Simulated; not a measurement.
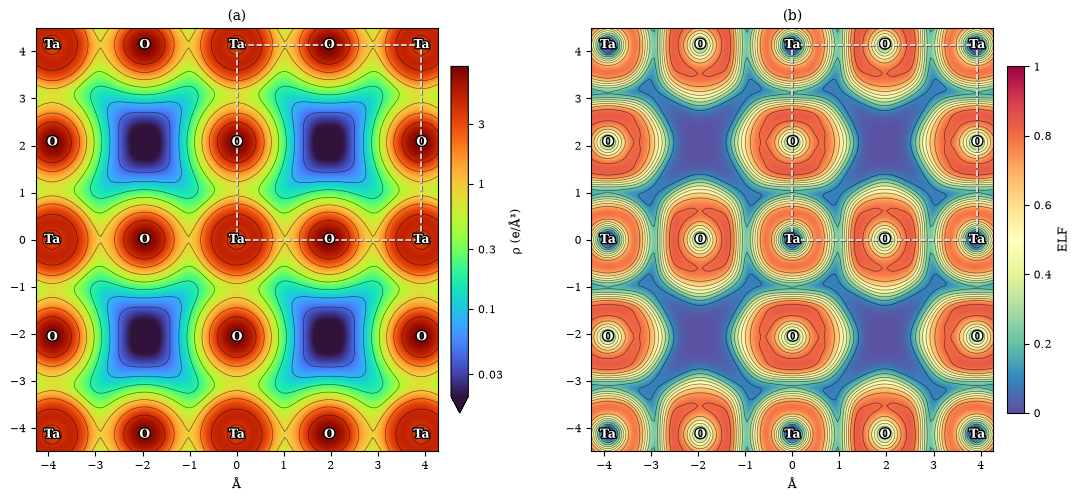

The picture shows: TaO3. (a) valence charge density (pseudo); (b) ELF on the (010) plane of the conventional cell.

Space group P4/mmm; a point of a scan over the structure, not its minimum; a structure from a database of computed crystals, not necessarily the ambient phase; changed on purpose from its base cell (normal strain along x +0.0550, normal strain along z +0.0000); computed pressure about −8 GPa in this cell; PAW files of the earlier set (soft_1); spin-polarised.

Theory: DFT PBEsol, scalar-relativistic, plane waves, PAW.

The density is the valence pseudo-density of a PAW calculation; it isn't the true density close to the nuclei.

```
Ta O
1.0
     0.00000    3.92202    0.00000
     0.00000    0.00000    3.92202
     4.13774    0.00000    0.00000
Ta O
1 3
Direct
  0.50000 0.50000 0.50000
  0.50000 0.50000 0.00000
  0.50000 0.00000 0.50000
  0.00000 0.50000 0.50000
```

**Describe what can be read from this map.**

- The section cuts through Ta and O sites.
- Ta–O (1.96 Å): ρ is about 0.92 e/Å³ halfway; the ELF peaks at about 0.85 in the valence shell of O, 0.6 Å from its nucleus, and drops to about 0.25 between the two atoms (no localised pair shows between them).
- Ta–O (2.07 Å): ρ is about 0.71 e/Å³ halfway; the ELF peaks at about 0.85 in the valence shell of O, 0.6 Å from its nucleus, and drops to about 0.20 between the two atoms: no shared electron pair shows on this line.
- Between the atoms the lowest density in this plane is 0.01 e/Å³.
- The features right at Ta lie inside the PAW spheres, where the map follows smoothed inner orbitals and isn't to be read closely.

**How are the moments arranged in this solution?**

Parallel moments (a ferromagnetic arrangement) in this solution; site moments O: +0.4 μB in one cell of 4 atoms, with smaller moments on other sites: O (up to +0.26 μB).

The PBEsol single point behind this (4 atoms in its input) took 36 s on 2 threads of Arm Neoverse N1, with a peak memory of 0.56 GiB. Command: `dft run input.yaml --threads 2 --pin off --max-ram 4096MiB --backend cpu --events-out ev --progress --plain --runs-dir out`. The host was shared with other jobs. The program was a development build.
